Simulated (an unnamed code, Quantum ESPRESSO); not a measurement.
# TiO2 (001), anatase: a film clamped to its substrate

A thin film takes the in-plane lattice of its substrate and is free along the normal. How do the free axis and the stress follow the misfit? The strained cell has c along the film normal; unstrained it is a = 3.7721 Å, b = 3.7721 Å, c = 9.5444 Å, α = 90.00°, β = 90.00°, γ = 90.00°, with 12 atoms.

Calculated with Quantum ESPRESSO 7.5, PBEsol, GBRV 1.5 ultrasoft potentials, cutoff 680 eV, Fermi–Dirac smearing 0.02 eV, k-mesh 7×7×3, no spin polarisation, no spin-orbit coupling.

Relaxed positions at 0 %:

```
atom       x       y       z
  Ti  0.0000  0.0000  0.0000
  Ti  0.0000  0.5000  0.2500
  Ti  0.5000  0.5000  0.5000
  Ti  0.5000  0.0000  0.7500
   O  0.0000  0.0000  0.2077
   O  0.0000  0.5000  0.4577
   O  0.0000  0.5000  0.0423
   O  0.0000  0.0000  0.7923
   O  0.5000  0.5000  0.7077
   O  0.5000  0.0000  0.9577
   O  0.5000  0.0000  0.5423
   O  0.5000  0.5000  0.2923
```

| ε∥ (%) | a (Å) | c (Å) | ε⊥ (%) | σ (GPa, tension positive) |
| --- | --- | --- | --- | --- |
| −3 | 3.6589 | 10.0330 | 5.119 | −8.04 |
| −2 | 3.6966 | 9.8619 | 3.326 | −5.43 |
| 0 | 3.7721 | 9.5444 | 0.000 | 0.00 |
| 1 | 3.8098 | 9.4042 | −1.469 | 2.89 |
| 2 | 3.8475 | 9.2799 | −2.771 | 5.87 |
| 3 | 3.8852 | 9.1712 | −3.910 | 8.84 |

**Question.** A film of this kind shows the reflection with d = c/4 at 2θ = 37.051° (Cu Kα1, λ = 1.5406 Å). What are its in-plane strain and stress?

Least squares with y = y0 + y1 ε + y2 ε² (ε in %) gives ε⊥ = −0.006 + (−1.5116) ε + (0.0682) ε² and σ = 0.03 + (2.817) ε + (0.043) ε² GPa. The linear terms put the ratio of free to applied strain at −1.512 and the biaxial modulus at 282 GPa.

Bragg's law gives c = 4λ/(2 sin θ) = 9.6976 Å, so ε⊥ = 1.606 %. Solving the quadratic for the root near zero gives ε∥ = −1.02 % and σ = −2.80 GPa. The run was made at −1 % and its stress is −2.78 GPa.

With c as the unique axis, zero normal stress gives ε⊥/ε∥ = −2C13/C33 for relaxed atoms, so 2C13/C33 is about 1.51.

The positive ε² term means that the crystal stiffens in tension.

The same fit over all rows at other levels or in other programs gives the strain ratio = −1.511 with PBEsol (unnamed code) and −1.492 with PBEsol (Quantum ESPRESSO, PseudoDojo).

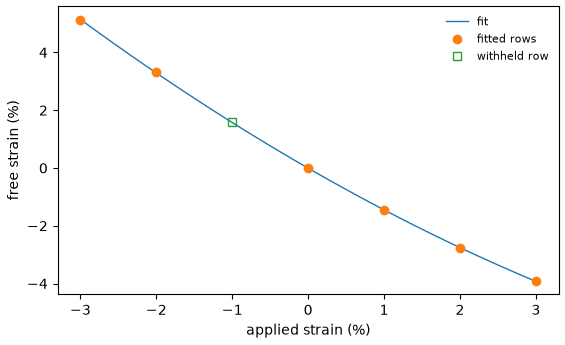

The fitted law, the rows behind it and the withheld row.

Wall times in the study that this comes from, which may hold more runs than are used here (PBEsol, TiO2), on shared hosts:

| program | run | atoms | k-mesh | cutoff | hardware | runs | wall time |
| --- | --- | --- | --- | --- | --- | --- | --- |
| unnamed code | cell relaxation and bands | 12 | 7×7×3 | 600 eV | 4 threads of Arm Neoverse V2 | 7 | 15 to 28 s each |
| unnamed code | cell relaxation | 6 | 10×10×10 | 600 eV | 4 threads of Arm Neoverse V2 | 1 | 21 s |

[Logs are printed without paths, hosts, clocks, repeated set-up lines and the standing remarks that a program may print on its own settings, such as how far it seeks lower states.]
